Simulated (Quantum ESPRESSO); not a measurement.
# How the atoms sit in CrCuO₂

CrCuO₂, trigonal, space group R3̄m (No. 166), a = 2.985 Å and c = 17.110 Å. The picture shows the structure after relaxing cell and atoms with PBE with D3(BJ) dispersion in Quantum ESPRESSO.

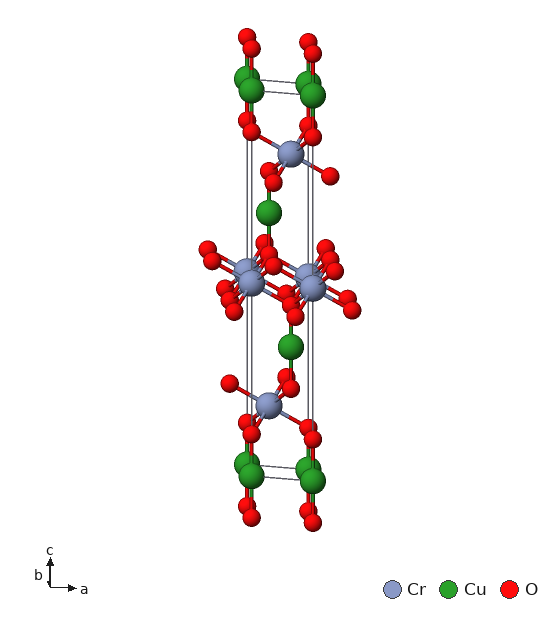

The frame is the conventional cell. Atoms beyond the cell are drawn where they complete the neighbours of those inside.

Around each Cr lie six O, at the corners of a distorted octahedron, 1.99 Å away. Each Cu has two O neighbours, 1.85 Å away, in a straight line. The CrO₆ octahedra share edges with one another. Each O is bound to three Cr and one Cu. Taken together, the bonds run through the whole crystal in three dimensions.

With 3 formula units in a cell of 132.0 Å³ the density is 5.57 g/cm³.

Cost of the run (Quantum ESPRESSO's pw.x, cell relaxation, PBE+D3(BJ), spin-polarised, CrCuO2, 4 atoms, k-mesh 9×9×9, cutoff 612.3 eV): 3.6 min of wall time on 8 MPI ranks of Intel Xeon 6975P-C (Granite Rapids), shared host.

[This study's Quantum ESPRESSO runs used version 7.5.]
